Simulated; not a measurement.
# CH8ClNSi2: one molecule under many settings, part 2 of 2

Gaussian basis; the settings change from run to run. Earlier steps stand in the parts before.

## Step 7: PBE0-DH/6-31++G**

Input file in.yaml:

```yaml
crystal:
  periodic: [false, false, false]
  atoms:
    - {symbol: C, position_ang: [-0.778207, -1.038479, 1.892707]}
    - {symbol: Si, position_ang: [0.543823, -0.703093, 0.609596]}
    - {symbol: Si, position_ang: [-0.291270, 0.581296, -1.156470]}
    - {symbol: N, position_ang: [0.997229, 1.200647, -2.087280]}
    - {symbol: Cl, position_ang: [-1.498000, 2.043043, -0.272341]}
    - {symbol: H, position_ang: [-1.193179, -0.098379, 2.261739]}
    - {symbol: H, position_ang: [-1.594638, -1.623358, 1.463399]}
    - {symbol: H, position_ang: [-0.367950, -1.593883, 2.738768]}
    - {symbol: H, position_ang: [1.100950, -1.975638, 0.069524]}
    - {symbol: H, position_ang: [1.676121, 0.063865, 1.207490]}
    - {symbol: H, position_ang: [-1.200024, -0.126617, -2.091685]}
    - {symbol: H, position_ang: [1.800459, 1.608747, -1.636578]}
    - {symbol: H, position_ang: [0.825088, 1.627051, -2.984069]}
basis:
  gaussian: {orbitals: "6-31++G**"}
hamiltonian: {xc: {name: PBE0-DH}}
```

The run is started by

```
> dft run in.yaml --threads 4 --pin off --events-out ev --progress --plain --max-ram 10444MiB
```

What it wrote, shortened:

```text
Functional definition: PBE0-DH
  name "PBE0-DH"
  cite "Brémond & Adamo, J. Chem. Phys. 135, 024106 (2011) doi:10.1063/1.3604569"
  cite "Perdew, Burke & Ernzerhof, Phys. Rev. Lett. 77, 3865 (1996) doi:10.1103/PhysRevLett.77.3865"
[...]
1374 factors; integrals over basis functions are off by at most 9.7e-4 eV
[...]
mean field -30918.24541939 eV, -1136.2245620233 hartree, gradient 2.9e-6 eV, S^2 0.000000; 0 other end points of the search recorded, 0 dependent functions left out
17 core orbitals not correlated: weight in the atoms' cores, before any rotation towards them, 1.000 or more for the frozen orbitals, at most 0.000 for the correlated occupied ones
reference -30918.24547237 eV, -1136.2245639700 hartree; 16, 16 occupied and 122, 122 virtual orbitals, 1374 factors
second order -21.67321166 eV of doubles, -0.00000000 eV of singles
Total energy: -30920.95462382 eV, -1136.3241234497 hartree
```

It took 3.4 s on 4 threads of AMD EPYC 7B13, shared host; peak memory 0.41 GiB.

## Step 8: revPBE/def2-TZVP

This run has unrestricted orbitals, a point charge of 1.00 e beside it, relativity set to scalar.

in.yaml: that of step 7 with these lines changed.

```diff
@@ -17,3 +17,5 @@
 basis:
-  gaussian: {orbitals: "6-31++G**"}
-hamiltonian: {xc: {name: PBE0-DH}}
+  gaussian: {orbitals: def2-TZVP, point_charges: [{charge: 1.00, position_ang: [4.730, 0.329, 0.941]}]}
+magnetization: {spin_polarized: true, initial_magnetization: 0}
+hamiltonian: {xc: {name: revPBE}, pseudopotentials: {relativity: scalar}}
+output: {forces: true}
```

The command is unchanged.

What it wrote, shortened:

```text
Functional definition: revPBE
  name "revPBE"
  cite "Zhang & Yang, Phys. Rev. Lett. 80, 890 (1998) doi:10.1103/PhysRevLett.80.890"
  cite "Perdew, Burke & Ernzerhof, Phys. Rev. Lett. 77, 3865 (1996) doi:10.1103/PhysRevLett.77.3865"
[...]
1447 factors; their error is unknown
[...]
mean field -30998.48547493 eV, -1139.1733296755 hartree, gradient 2.8e-5 eV, S^2 0.000000; 0 other end points of the search recorded, 0 dependent functions left out
[...]
reference -30998.48553607 eV, -1139.1733319226 hartree; 33, 33 occupied and 188, 188 virtual orbitals, 1447 factors
Total energy: -30998.48553607 eV, -1139.1733319226 hartree
Relativity: scalar
Atom 0 at    -0.778207    -1.038479     1.892707 Å, force     0.161797     0.057494     0.145118 eV/Å
Atom 1 at     0.543823    -0.703093     0.609596 Å, force    -0.550671    -0.252483    -0.269145 eV/Å
[...]
Atom 3 at     0.997229     1.200647    -2.087280 Å, force     0.411570    -0.261600    -0.081382 eV/Å
Atom 4 at    -1.498000     2.043043    -0.272341 Å, force    -0.066186     0.124360     0.128565 eV/Å
Atom 5 at    -1.193179    -0.098379     2.261739 Å, force    -0.103183     0.194916     0.089182 eV/Å
Atom 6 at    -1.594638    -1.623358     1.463399 Å, force    -0.142600    -0.133738    -0.143335 eV/Å
Atom 7 at    -0.367950    -1.593883     2.738768 Å, force     0.053284    -0.149289     0.214764 eV/Å
Atom 8 at     1.100950    -1.975638     0.069524 Å, force     0.245207    -0.129660    -0.014620 eV/Å
Atom 9 at     1.676121     0.063865     1.207490 Å, force     0.601537     0.211574     0.187918 eV/Å
Atom 10 at    -1.200024    -0.126617    -2.091685 Å, force    -0.018810    -0.158441    -0.045527 eV/Å
Atom 11 at     1.800459     1.608747    -1.636578 Å, force     0.199562     0.294990     0.076415 eV/Å
Atom 12 at     0.825088     1.627051    -2.984069 Å, force    -0.049600     0.191310    -0.386611 eV/Å
Dipole moment:    -0.261761    -0.063490    -0.185473 e Å
```

Wall time 4.6 s (4 threads of AMD EPYC 7B13, shared host); peak memory 0.37 GiB.

Largest force 0.665 eV/Å, dipole 1.57 D, ⟨S²⟩ 0.000.

## Step 9: BLYP/6-31G

This run has atoms shaken by 0.03 Å, the search for lower states set to light.

Input file in.yaml:

```yaml
crystal:
  periodic: [false, false, false]
  atoms:
    - {symbol: C, position_ang: [-0.796403, -1.027723, 1.878933]}
    - {symbol: Si, position_ang: [0.568079, -0.702164, 0.579241]}
    - {symbol: Si, position_ang: [-0.283466, 0.624343, -1.228293]}
    - {symbol: N, position_ang: [0.979945, 1.162066, -2.086325]}
    - {symbol: Cl, position_ang: [-1.467069, 1.984227, -0.286488]}
    - {symbol: H, position_ang: [-1.161408, -0.152864, 2.276389]}
    - {symbol: H, position_ang: [-1.558326, -1.622767, 1.465031]}
    - {symbol: H, position_ang: [-0.372070, -1.553635, 2.745827]}
    - {symbol: H, position_ang: [1.086963, -2.009344, 0.076933]}
    - {symbol: H, position_ang: [1.692030, 0.104360, 1.186955]}
    - {symbol: H, position_ang: [-1.196084, -0.126940, -2.063992]}
    - {symbol: H, position_ang: [1.848299, 1.585255, -1.618787]}
    - {symbol: H, position_ang: [0.869696, 1.627242, -2.948447]}
basis:
  gaussian: {orbitals: 6-31G}
hamiltonian: {xc: {name: BLYP}}
scf: {lower_state_search: light}
```

The command is unchanged.

What it wrote:

```text
Functional definition: BLYP
  name "BLYP"
  cite "Becke, Phys. Rev. A 38, 3098 (1988) doi:10.1103/PhysRevA.38.3098"
  cite "Lee, Yang & Parr, Phys. Rev. B 37, 785 (1988) doi:10.1103/PhysRevB.37.785"
  parameter beta = 0.0042
  parameter a = 0.04918
  parameter b = 0.132
  parameter c = 0.2533
  parameter d = 0.349
  exchange = b88_x(beta = beta)
  correlation = lyp_c(a = a, b = b, c = c, d = d)
935 factors; integrals over basis functions are off by at most 2.3e-4 eV
mean field evaluation 1: about -30915.9651 eV, gradient 8.1e1 eV
mean field evaluation 2: about -30878.6786 eV, gradient 1.3e2 eV
mean field evaluation 4: about -30930.0454 eV, gradient 1.2e1 eV
mean field evaluation 8: about -30930.4085 eV, gradient 1.4e-1 eV
mean field -30930.40852617 eV, -1136.6715479529 hartree, gradient 6.7e-5 eV, S^2 0.000000; 0 other end points of the search recorded, 0 dependent functions left out
reference -30930.40889488 eV, -1136.6715615026 hartree; 33, 33 occupied and 40, 40 virtual orbitals, 935 factors
Total energy: -30930.40889488 eV, -1136.6715615026 hartree
```

It took 0.75 s on 4 threads of AMD EPYC 7B13, shared host.

## Step 10: SVWN5/def2-TZVP

Options: atoms shaken by 0.08 Å, density fitting with def2-universal-jkfit.

Input file in.yaml:

```yaml
crystal:
  periodic: [false, false, false]
  atoms:
    - {symbol: C, position_ang: [-0.673235, -0.942795, 1.794472]}
    - {symbol: Si, position_ang: [0.604505, -0.732593, 0.582682]}
    - {symbol: Si, position_ang: [-0.328021, 0.557226, -1.066655]}
    - {symbol: N, position_ang: [0.977322, 1.187646, -2.231275]}
    - {symbol: Cl, position_ang: [-1.480282, 2.002733, -0.311775]}
    - {symbol: H, position_ang: [-1.170187, 0.044424, 2.286898]}
    - {symbol: H, position_ang: [-1.506115, -1.506670, 1.568555]}
    - {symbol: H, position_ang: [-0.291857, -1.428389, 2.787855]}
    - {symbol: H, position_ang: [1.100065, -2.080115, -0.017809]}
    - {symbol: H, position_ang: [1.680059, 0.108612, 1.223599]}
    - {symbol: H, position_ang: [-1.269610, -0.128699, -2.036225]}
    - {symbol: H, position_ang: [1.754038, 1.596206, -1.663484]}
    - {symbol: H, position_ang: [1.022812, 1.524559, -3.059706]}
basis:
  gaussian: {orbitals: def2-TZVP, fitting: {mean_field: def2-universal-jkfit}}
hamiltonian: {xc: {name: SVWN5}}
output: {forces: true}
```

Same command.

What it wrote, shortened:

```text
Functional definition: SVWN5
  name "SVWN5"
  cite "Dirac, Proc. Camb. Phil. Soc. 26, 376 (1930) doi:10.1017/S0305004100016108"
  cite "Slater, Phys. Rev. 81, 385 (1951) doi:10.1103/PhysRev.81.385"
  cite "Vosko, Wilk & Nusair, Can. J. Phys. 58, 1200 (1980) doi:10.1139/p80-159"
[...]
680 factors; integrals over basis functions are off by at most 6.4e-1 eV
[...]
mean field -30811.83309913 eV, -1132.3139813824 hartree, gradient 1.7e-5 eV, S^2 0.000000; 0 other end points of the search recorded, 0 dependent functions left out
[...]
reference -30811.83314420 eV, -1132.3139830386 hartree; 33, 33 occupied and 188, 188 virtual orbitals, 680 factors
Total energy: -30811.83314420 eV, -1132.3139830386 hartree
Atom 0 at    -0.673235    -0.942795     1.794472 Å, force    -0.089119     2.104734     5.136108 eV/Å
[...]
Atom 3 at     0.977322     1.187646    -2.231275 Å, force    -0.581010    -3.382839    10.368599 eV/Å
Atom 4 at    -1.480282     2.002733    -0.311775 Å, force    -0.666325     1.003025     0.783080 eV/Å
Atom 5 at    -1.170187     0.044424     2.286898 Å, force     1.254823    -1.576314    -1.435915 eV/Å
Atom 6 at    -1.506115    -1.506670     1.568555 Å, force    -2.067149    -1.588546    -1.014536 eV/Å
Atom 7 at    -0.291857    -1.428389     2.787855 Å, force    -0.218558     0.484248    -1.499028 eV/Å
Atom 8 at     1.100065    -2.080115    -0.017809 Å, force    -0.171830     0.810034     0.406635 eV/Å
Atom 9 at     1.680059     0.108612     1.223599 Å, force     0.124222    -0.259183    -0.196207 eV/Å
Atom 10 at    -1.269610    -0.128699    -2.036225 Å, force     0.183373    -0.119339     0.352987 eV/Å
Atom 11 at     1.754038     1.596206    -1.663484 Å, force    -0.551656    -0.416178    -0.557174 eV/Å
Atom 12 at     1.022812     1.524559    -3.059706 Å, force    -0.433378     2.787404    -7.374190 eV/Å
Dipole moment:     0.142959    -0.117541     0.204452 e Å
```

Wall time 1.4 s (4 threads of AMD EPYC 7B13, shared host); peak memory 0.3 GiB.

Largest force 10.922 eV/Å, dipole 1.32 D.

## Step 11: The runs in one table

| level | charge | multiplicity | geometry | functions | energy (eV) | time |
| --- | --- | --- | --- | --- | --- | --- |
| B2PLYP/def2-SVPD | 0 | 3 | relaxed | 179 | -30907.820 | 15 s |
| SPW92/cc-pVTZ | 0 | 1 | scaled | 274 | -30802.717 | 2 s |
| RPBE/ANO-RCC-VTZP | 0 | 1 | relaxed | 274 | -31011.029 | 6 s |
| r2SCAN0/def2-mTZVPP | 0 | 1 | relaxed | 164 | -30935.165 | 4.1 s |
| RPBE/cc-pVTZ-DK | 0 | 1 | relaxed | 274 | -31012.474 | 19 s |
| PBE0-DH/6-31++G** | 0 | 1 | relaxed | 155 | -30920.955 | 3.4 s |
| revPBE/def2-TZVP | 0 | 1 | relaxed, point charge | 221 | -30998.486 | 4.6 s |
| BLYP/6-31G | 0 | 1 | shaken | 73 | -30930.409 | 0.75 s |
| SVWN5/def2-TZVP | 0 | 1 | shaken | 221 | -30811.833 | 1.4 s |

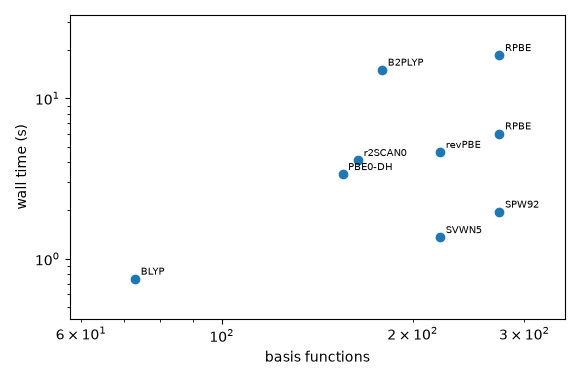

Wall time against the number of basis functions (shared host).

## Step 12: Outcome

This closing draws on all 2 parts.

```
                                         quantity                  value
                                             runs                      9
                                         quickest     BLYP/6-31G, 0.75 s
                                          slowest  RPBE/cc-pVTZ-DK, 19 s
spread of total energies, same state and geometry                91.5 eV
                  dipole, same state and geometry         1.24 to 1.41 D
```

**Reading.** Run time spans a factor of 25, from BLYP/6-31G to RPBE/cc-pVTZ-DK. The jobs differ in tasks and options as well as level. Total energies at one charge and spin differ by 92 eV between levels, so only differences within one level mean anything. Some of these runs are scalar-relativistic and others not, which shifts the totals of all-electron atoms past neon by several eV an atom and more; core potentials, where a basis has them, take the core out of the total altogether. At the PBE0-D4/def2-TZVP geometry and in the same state, the sound runs without point charges leave forces up to 0.60 eV/Å (RPBE/ANO-RCC-VTZP), against 10.9 eV/Å where the atoms were moved. At that geometry and state the dipole changes by 13 % between the lowest and highest value.
